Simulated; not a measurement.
**C$_{2}$H$_{2}$: single-point calculation**

C$_{2}$H$_{2}$, computed with RKS SPW92 (LDA)/def2-TZVPP.

The geometry comes from this level: PBE0-D4/def2-TZVP.

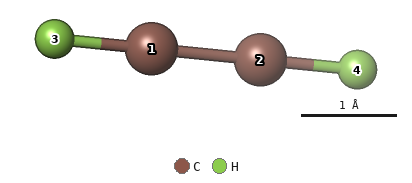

Fig. 1: The input geometry (ball-and-stick view, seen at a tilt; atoms are numbered from 1 in the order of the input).

## Input
```yaml
crystal:
  periodic: [false, false, false]
  atoms:
    - {symbol: C, position_ang: [0.721308, 1.359631, -0.492314]}
    - {symbol: C, position_ang: [0.073510, 1.635144, 0.475821]}
    - {symbol: H, position_ang: [1.297521, 1.114542, -1.353474]}
    - {symbol: H, position_ang: [-0.502685, 1.880286, 1.336975]}
basis:
  gaussian: {orbitals: def2-TZVPP}
hamiltonian: {xc: lda}
```

Machine: 4 threads of Intel Xeon @ 2.50GHz, 180 GiB of memory available, shared host.

Run as:
```bash
dft run in.yaml --threads 4 --pin off --events-out ev --progress --plain --max-ram 9574MiB
```

## Output
```
Functional definition: SPW92
  name "SPW92"
  cite "Dirac, Proc. Camb. Phil. Soc. 26, 376 (1930) doi:10.1017/S0305004100016108"
  cite "Slater, Phys. Rev. 81, 385 (1951) doi:10.1103/PhysRev.81.385"
  cite "Perdew & Wang, Phys. Rev. B 45, 13244 (1992) doi:10.1103/PhysRevB.45.13244"
  exchange = slater_x
  correlation = pw_c
478 factors; their error is unknown
mean field evaluation 1: about -2078.3500 eV, gradient 5.2e1 eV
mean field evaluation 2: about -2072.3038 eV, gradient 6.9e1 eV
mean field evaluation 4: about -2084.9577 eV, gradient 5.1e-1 eV
mean field evaluation 8: about -2084.9493 eV, gradient 2.0e-2 eV
mean field -2084.94926505 eV, -76.6204722612 hartree, gradient 1.2e-5 eV, S^2 0.000000; 0 other end points of the search recorded, 0 dependent functions left out
reference -2084.94929145 eV, -76.6204732314 hartree; 7, 7 occupied and 83, 83 virtual orbitals, 478 factors
Total energy: -2084.94929145 eV, -76.6204732314 hartree
```

## Key numbers

| quantity | value |
| --- | --- |
| outcome | converged |
| total energy | −2084.9493 eV |
| SCF solution under orbital rotations | stable |
| peak memory | 0.41 GiB |
